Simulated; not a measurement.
# Formation energy of V_Br(1) in BaBr₂

A Br vacancy (V_Br(1)) in BaBr₂ (Pnma), in a supercell of 72 atoms. The energies are PBEsol results of an electronic-structure code. The number in brackets tells inequivalent sites apart, in the order of the run's input. Formation energies are given with chemical potentials of the pure elements. For Br this is the Br-rich limit, where the defect costs the most; under Ba-rich conditions every energy is 3.38 eV lower. The solid line is the lowest formation energy, dotted lines continue each charge state, and the slope is the charge.

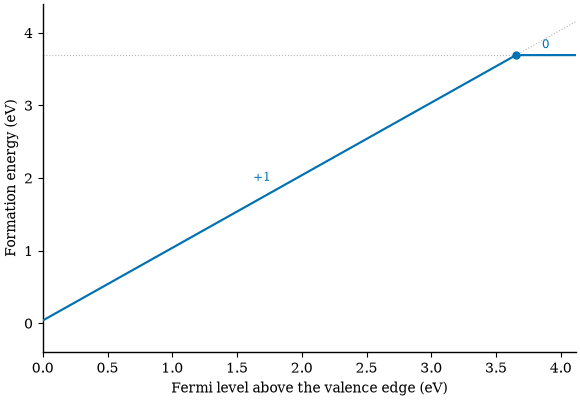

**Which charge state is the lowest with the Fermi level 3.3 eV above the valence edge, and what does the defect cost there?** +1, at 3.34 eV.

**Where is the level ε(+1/0)?** 3.65 eV above the valence edge, which is 0.46 eV below the conduction edge.

**Does it act as a donor or an acceptor when the Fermi level is in the middle of the gap?** As a donor: it is positively charged.

Charge states from +1 to −1 were run. In charge state −1 carriers would sit in a band of the host, so it is left out. The gap of 4.12 eV is that of PBEsol, which is as a rule too small; with a hybrid functional levels can move by an eV or more too. The host's structure is taken as given; whether BaBr₂ has it at room conditions isn't tested.

Values given without a source come from calculations.

Measured cost of this study's runs, whether or not they are used above, all on 8 threads of Arm Neoverse N1, shared host:

| run | level | formula | atoms | charge | k-mesh | cutoff | runs | wall time |
| --- | --- | --- | --- | --- | --- | --- | --- | --- |
| SCF | PBEsol | BaBr2 | 12 | 0 | 4×6×3 | 420 eV | 1 | 11 s |
| SCF | PBEsol | BaBr2 | 72 | 0 | 1×1×1 | 420 eV | 1 | 21 s |
| relaxation of atoms | PBEsol | BaBr2 | 72 | 0 | 1×1×1 | 420 eV | 2 | 41 s to 2.5 min each |
| relaxation of atoms | PBEsol | Ba24Br47 | 71 | -1 to +1 | 1×1×1 | 420 eV | 2 | 3.9 to 4.5 min each |
| relaxation of atoms | PBEsol, spin-polarised | Ba24Br47 | 71 | -1 to 0 | 1×1×1 | 420 eV | 2 | 6 to 6.2 min each |
| relaxation of atoms | PBEsol | BaBr2 | 36 | 0 | 2×1×1 | 420 eV | 1 | 24 s |
| SCF and bands | PBEsol | BaBr2 | 12 | 0 | 4×6×3 | 420 eV | 2 | 78 to 82 s each |
| SCF, from a saved state | PBEsol | Ba24Br47 | 71 | -1 to +1 | 2×2×2 | 420 eV | 2 | 4.7 to 5.2 min each |
| SCF, from a saved state | PBEsol, spin-polarised | Ba24Br47 | 71 | 0 | 2×2×2 | 420 eV | 3 | 11 to 12 min each |
| SCF and fields at the nuclei, from a saved state | PBEsol, spin-polarised | Ba24Br47 | 71 | -1 to 0 | 2×2×2 | 420 eV | 2 | 9.4 to 10 min each |
| SCF | PBEsol | BaBr2 | 36 | 0 | 4×2×2 | 420 eV | 1 | 21 s |
| place-levels (post-processing) | PBEsol | Ba24Br47 | 71 | 0 | – | – | 1 | 1 s |

Each time is that of one step. Some steps read the files of earlier runs, which need not all be listed here.
